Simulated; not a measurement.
# Neighbours in Cs₂PtBr₆, shell by shell

Cs₂PtBr₆, cubic, space group Fm3̄m (No. 225), with a = 10.300 Å. Cell and atoms were relaxed with LDA.

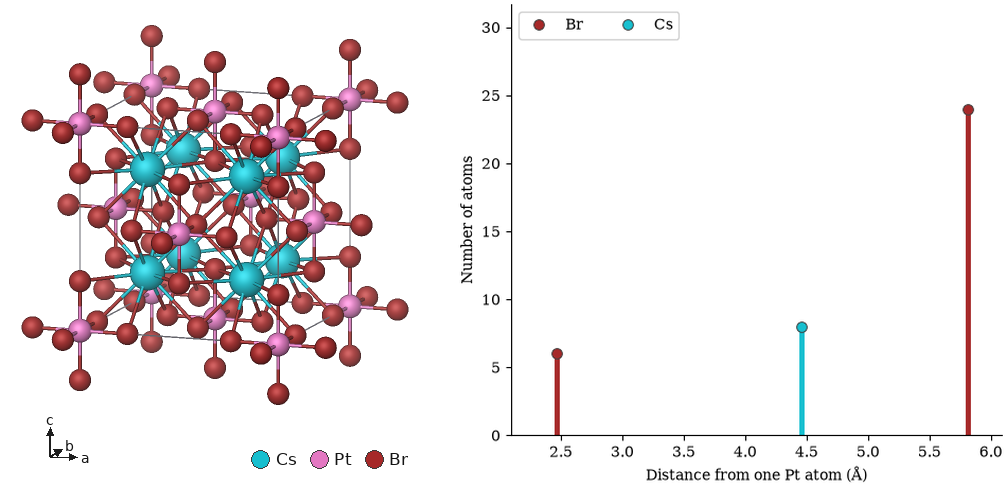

Counting outward from one Pt, the atoms come in shells: 6 Br at 2.46 Å, 8 Cs at 4.46 Å and 24 Br at 5.81 Å. A pair distribution function has its peaks at these distances, each broadened by the atoms' motion.

| distance (Å) | element | atoms |
| --- | --- | --- |
| 2.461 | Br | 6 |
| 4.460 | Cs | 8 |
| 5.809 | Br | 24 |

Whether Cs₂PtBr₆ takes this structure at room conditions isn't tested here.

Run time: 14 s on 1 thread of AMD EPYC 9R45 (Zen 5), shared host (cell relaxation, LDA, Cs2PtBr6, 9 atoms, k-mesh 5×5×5, cutoff 420 eV).
